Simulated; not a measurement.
# C₄H₉FOSi: inputs that go wrong

Aim: try 3 inputs for C₄H₉FOSi as typed, read how each ends, and find what has to change.

Program: an electronic-structure code, Gaussian basis. Level of theory: the settings change from run to run. These are calculated values, not measurements.

1 further run of the same task is left out (it didn't finish). Runs told in other sessions of the task aren't counted.

**1. The relaxed structure**

The structure was relaxed beforehand with PBE0-D4 in a triple-zeta def2 set.

SMILES `CC(C)(C)O[Si]F`, 16 atoms, charge 0, spin multiplicity 1.

Atoms are counted from 1 here; the program's logs count them from 0.

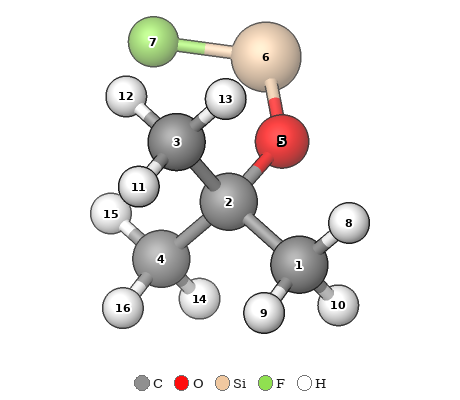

The geometry (carbon grey, oxygen red, silicon light orange, fluorine green, hydrogen white); atoms are numbered from 1 in the order of the file.

**2. Input 1**

in.yaml reads:

```yaml
crystal:
  periodic: [false, false, false]
  atoms:
    - {symbol: C, position_ang: [-1.288464, -2.641732, -2.339475]}
    - {symbol: C, position_ang: [-0.262860, -0.178654, -0.330838]}
    - {symbol: C, position_ang: [2.975831, 0.493147, -0.827041]}
    - {symbol: C, position_ang: [-0.864448, -0.925508, 2.873368]}
    - {symbol: O, position_ang: [-1.970945, 2.365532, -1.128133]}
    - {symbol: Si, position_ang: [-2.347882, 5.789650, -0.206186]}
    - {symbol: F, position_ang: [0.025324, 6.242828, 2.431331]}
    - {symbol: H, position_ang: [-0.922791, -2.052894, -4.638728]}
    - {symbol: H, position_ang: [-0.085741, -4.667597, -1.867969]}
    - {symbol: H, position_ang: [-3.633462, -3.054262, -2.026719]}
    - {symbol: H, position_ang: [4.306748, -1.451547, -0.356583]}
    - {symbol: H, position_ang: [3.707550, 2.275292, 0.604791]}
    - {symbol: H, position_ang: [3.354339, 1.128146, -3.113130]}
    - {symbol: H, position_ang: [-3.213284, -1.298013, 3.215299]}
    - {symbol: H, position_ang: [-0.142763, 0.852871, 4.314930]}
    - {symbol: H, position_ang: [0.312249, -2.927203, 3.492324]}
basis:
  gaussian: {orbitals: aug-cc-pVDZ}
hamiltonian: {xc: {name: wB97X-V}, pseudopotentials: {relativity: scalar}}
accuracy: high
```

On the command line:

```
$ dft run in.yaml --threads 4 --pin off --events-out ev --progress --plain --max-ram 11315MiB
```

The log of the run:

```text
Functional definition: wB97X-V
  name "wB97X-V"
  cite "Mardirossian & Head-Gordon, Phys. Chem. Chem. Phys. 16, 9904 (2014) doi:10.1039/C3CP54374A"
  cite "Becke, J. Chem. Phys. 107, 8554 (1997) doi:10.1063/1.475007"
  cite "Vydrov & Van Voorhis, J. Chem. Phys. 133, 244103 (2010) doi:10.1063/1.3521275"
  parameter omega = 0.3/bohr
  parameter cx = 0.167
  parameter cx1 = 0.603
  parameter cx2 = 1.194
  parameter css0 = 0.556
  parameter css1 = -0.257
  parameter cos0 = 1.219
  parameter cos1 = -1.850
  parameter b = 6.0
  parameter c = 0.01
  exchange = spin_sum(e_x_unif_sr(omega)*poly(b97_u_x, 1 - cx, cx1, cx2)) + cx*exact_x_sr(omega) + exact_x_lr(omega)
  correlation = spin_sum(e_c_pw_same_spin*poly(b97_u_same, css0, css1))
      + integral(e_c_pw_opposite_spin*poly(b97_u_opposite, cos0, cos1)) + vv10(b, c)
5277 factors; integrals over basis functions are off by at most 1.0e-8 eV
1508 factors; integrals over basis functions are off by at most 2.5e-9 eV
mean field evaluation 1: about -16836.3182 eV, gradient 1.0e2 eV
mean field evaluation 2: about -16045.1177 eV, gradient 2.7e2 eV
mean field evaluation 4: about -16851.8103 eV, gradient 9.1e1 eV
mean field evaluation 8: about -16875.1202 eV, gradient 1.6e1 eV
mean field evaluation 16: about -16876.2548 eV, gradient 8.2e-1 eV
mean field evaluation 32: about -16876.4805 eV, gradient 6.8e-1 eV
Error: SIGTERM received: run cancelled behind 49 evaluations of the mean field
```

Wall time 96 s (4 threads of Arm Neoverse V2, shared host).

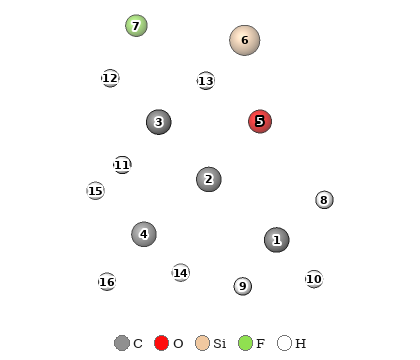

The geometry of this input.

**Diagnosis.** Time ran out. The geometry is stretched to more than twice its size. The shortest distance is 2.40 Å (C4–H15), against 1.09 Å in the relaxed molecule. To mend it, use the relaxed coordinates.

**3. Input 2**

in.yaml reads:

```yaml
crystal:
  periodic: [false, false, false]
  atoms:
    - {symbol: C, position_ang: [-0.884160, -2.308575, -1.955745]}
    - {symbol: C, position_ang: [-0.150966, -0.029499, -0.363675]}
    - {symbol: C, position_ang: [2.581777, 0.503378, -0.847102]}
    - {symbol: C, position_ang: [-0.648044, -0.946569, 2.648178]}
    - {symbol: O, position_ang: [-1.720337, 2.092764, -1.098281]}
    - {symbol: Si, position_ang: [-1.926255, 4.924241, -0.242657]}
    - {symbol: F, position_ang: [-0.014487, 5.184394, 2.182125]}
    - {symbol: H, position_ang: [-0.872875, -1.719621, -4.083444]}
    - {symbol: H, position_ang: [0.114402, -3.894862, -1.858428]}
    - {symbol: H, position_ang: [-3.246855, -2.569439, -1.608504]}
    - {symbol: H, position_ang: [3.719745, -1.356314, -0.303736]}
    - {symbol: H, position_ang: [2.985492, 2.023180, 0.693181]}
    - {symbol: H, position_ang: [2.874091, 1.001815, -2.555416]}
    - {symbol: H, position_ang: [-2.701528, -1.124130, 2.709729]}
    - {symbol: H, position_ang: [-0.041058, 0.700541, 3.529627]}
    - {symbol: H, position_ang: [0.236970, -2.619968, 2.950999]}
basis:
  gaussian: {orbitals: aug-cc-pVDZ}
hamiltonian: {xc: {name: r2SCANh}}
output: {forces: true}
```

The command is unchanged.

The log of the run, cut to the lines that bear on the results:

```text
Functional definition: r2SCANh
  name "r2SCANh"
  cite "Bursch, Neugebauer, Ehlert & Grimme, J. Chem. Phys. 156, 134105 (2022) doi:10.1063/5.0086040"
  cite "Furness, Kaplan, Ning, Perdew & Sun, J. Phys. Chem. Lett. 11, 8208 (2020) doi:10.1021/acs.jpclett.0c02405"
  cite "Furness, Kaplan, Ning, Perdew & Sun, J. Phys. Chem. Lett. 11, 9248 (2020) doi:10.1021/acs.jpclett.0c03077"
  parent r2scan
[...]
2190 factors; their error is unknown
[...]
mean field -16873.14971775 eV, -620.0768150956 hartree, gradient 2.2e-5 eV, S^2 0.000000; 6 other end points of the search recorded, 0 dependent functions left out
[...]
reference -16873.14976676 eV, -620.0768168966 hartree; 32, 32 occupied and 214, 214 virtual orbitals, 2190 factors
Total energy: -16873.14976676 eV, -620.0768168966 hartree
Atom 0 at    -0.884160    -2.308575    -1.955745 Å, force     0.023404    -1.172475    -1.521511 eV/Å
[...]
Atom 6 at    -0.014487     5.184394     2.182125 Å, force    -1.283367    -0.157622    -1.615459 eV/Å
Atom 7 at    -0.872875    -1.719621    -4.083444 Å, force     0.077023    -0.737653     2.602765 eV/Å
Atom 8 at     0.114402    -3.894862    -1.858428 Å, force    -1.907718     3.008927    -0.123497 eV/Å
Atom 9 at    -3.246855    -2.569439    -1.608504 Å, force     2.085652     0.129655    -0.224888 eV/Å
Atom 10 at     3.719745    -1.356314    -0.303736 Å, force    -1.287458     2.119943    -0.696139 eV/Å
Atom 11 at     2.985492     2.023180     0.693181 Å, force    -0.433681    -1.780640    -1.987877 eV/Å
Atom 12 at     2.874091     1.001815    -2.555416 Å, force    -0.531336    -1.015022     3.677781 eV/Å
Atom 13 at    -2.701528    -1.124130     2.709729 Å, force     3.172862     0.239807    -0.010020 eV/Å
Atom 14 at    -0.041058     0.700541     3.529627 Å, force    -0.998226    -2.947422    -1.379047 eV/Å
Atom 15 at     0.236970    -2.619968     2.950999 Å, force    -1.588553     3.131075    -0.422544 eV/Å
Dipole moment:    -0.514373    -0.099671    -0.422122 e Å
```

It took 45 s on 4 threads of Arm Neoverse V2, shared host; peak memory 1.1 GiB.

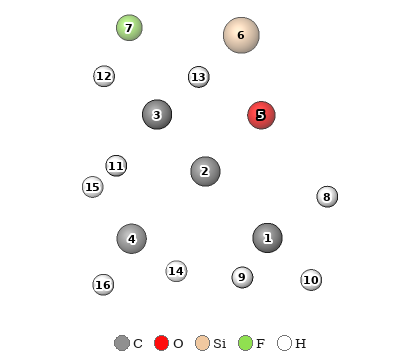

The geometry of this input.

Diagnosis: It ended without an error, which proves nothing about the input. The coordinates are in bohr but typed as ångström. The shortest distance is 1.80 Å (C3–H13), against 1.09 Å in the relaxed molecule. Its energy is no property of the relaxed molecule. To mend it, take the coordinates from the file in ångström.

**4. Input 3**

in.yaml reads:

```yaml
crystal:
  periodic: [false, false, false]
  atoms:
    - {symbol: C, position_ang: [-0.351399, -0.840551, -0.638039]}
    - {symbol: C, position_ang: [-0.083637, -0.056844, -0.090228]}
    - {symbol: C, position_ang: [0.811590, 0.134495, -0.225557]}
    - {symbol: C, position_ang: [-0.235759, -0.252411, 0.914253]}
    - {symbol: O, position_ang: [-0.537530, 0.752669, -0.307673]}
    - {symbol: Si, position_ang: [-0.747053, 1.578995, -0.065605]}
    - {symbol: F, position_ang: [0.006906, 1.986354, 0.663090]}
    - {symbol: H, position_ang: [-0.293615, -0.559880, -1.475959]}
    - {symbol: H, position_ang: [-0.027281, -1.272981, -0.594354]}
    - {symbol: H, position_ang: [-0.990944, -0.832981, -0.552742]}
    - {symbol: H, position_ang: [1.174568, -0.461856, -0.113458]}
    - {symbol: H, position_ang: [1.011150, 0.620534, 0.164943]}
    - {symbol: H, position_ang: [0.914820, 0.358956, -0.849035]}
    - {symbol: H, position_ang: [-0.876350, -0.354004, 0.876900]}
    - {symbol: H, position_ang: [-0.038935, 0.232601, 1.176799]}
    - {symbol: H, position_ang: [0.085159, -0.931383, 0.952452]}
basis:
  gaussian: {orbitals: ANO-RCC-VTZP, final_grid: {core_spheres: 5, valence_spheres: 4, degree: 11}}
hamiltonian: {xc: {name: HSE06}}
output: {forces: true}
```

Same command.

The log of the run, cut to the lines that bear on the results:

```text
Functional definition: HSE06
  name "HSE06"
  cite "Heyd, Scuseria & Ernzerhof, J. Chem. Phys. 118, 8207 (2003) doi:10.1063/1.1564060"
  cite "Krukau, Vydrov, Izmaylov & Scuseria, J. Chem. Phys. 125, 224106 (2006) doi:10.1063/1.2404663"
  cite "Heyd & Scuseria, J. Chem. Phys. 120, 7274 (2004) doi:10.1063/1.1668634"
  cite "Ernzerhof & Perdew, J. Chem. Phys. 109, 3313 (1998) doi:10.1063/1.476928"
  cite "Perdew, Burke & Ernzerhof, Phys. Rev. Lett. 77, 3865 (1996) doi:10.1103/PhysRevLett.77.3865"
  parent pbe
[...]
  # The whole range is PBE's own exchange, as in plane waves. The composition of these papers is wPBEh.
[...]
2207 factors; their error is unknown
127 factors; integrals over basis functions are off by at most 2.7e-7 eV
[...]
Atom 6 at     0.006906     1.986354     0.663090 Å, force    49.331601    33.762003    49.964496 eV/Å
Atom 7 at    -0.293615    -0.559880    -1.475959 Å, force     0.519637     2.177579   -12.307218 eV/Å
Atom 8 at    -0.027281    -1.272981    -0.594354 Å, force    69.893122   -98.189348     9.185624 eV/Å
Atom 9 at    -0.990944    -0.832981    -0.552742 Å, force   -62.988976    -4.197239     6.507458 eV/Å
Atom 10 at     1.174568    -0.461856    -0.113458 Å, force    24.695760   -33.944724     6.485060 eV/Å
Atom 11 at     1.011150     0.620534     0.164943 Å, force    20.171859    42.507950    34.385915 eV/Å
Atom 12 at     0.914820     0.358956    -0.849035 Å, force    10.456843    17.317338   -50.187094 eV/Å
Atom 13 at    -0.876350    -0.354004     0.876900 Å, force   -60.145073    -9.402015     1.837182 eV/Å
Atom 14 at    -0.038935     0.232601     1.176799 Å, force    30.870397    71.925358    47.109617 eV/Å
Atom 15 at     0.085159    -0.931383     0.952452 Å, force    13.962605   -27.731136     7.367203 eV/Å
Dipole moment:     0.639309    -0.801429     0.141740 e Å
```

Run time: 24 s. Hardware: 4 threads of Arm Neoverse V2, shared host; peak memory 2.3 GiB.

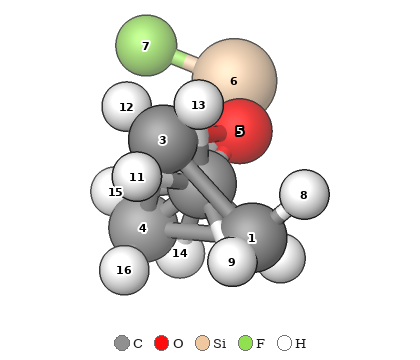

The geometry of this input.

What is wrong: It ended without an error, which proves nothing about the input. The geometry is squeezed well below its size. The shortest distance is 0.54 Å (C1–H9), against 1.09 Å in the relaxed molecule. Its energy is no property of the relaxed molecule. Fix: use the relaxed coordinates.

**5. Summary**

| input | level | ended | cause | time |
| --- | --- | --- | --- | --- |
| 1 | wB97X-V/aug-cc-pVDZ | timeout | the geometry is stretched to more than twice its size | 96 s |
| 2 | r2SCANh/aug-cc-pVDZ | converged | the coordinates are in bohr but typed as ångström | 45 s |
| 3 | HSE06/ANO-RCC-VTZP | converged | the geometry is squeezed well below its size | 24 s |

**Reading.** 1 timeout, 2 converged. The dangerous case is the input that converges on a wrong geometry, charge, spin, basis or grid: often only a look at the input shows it.
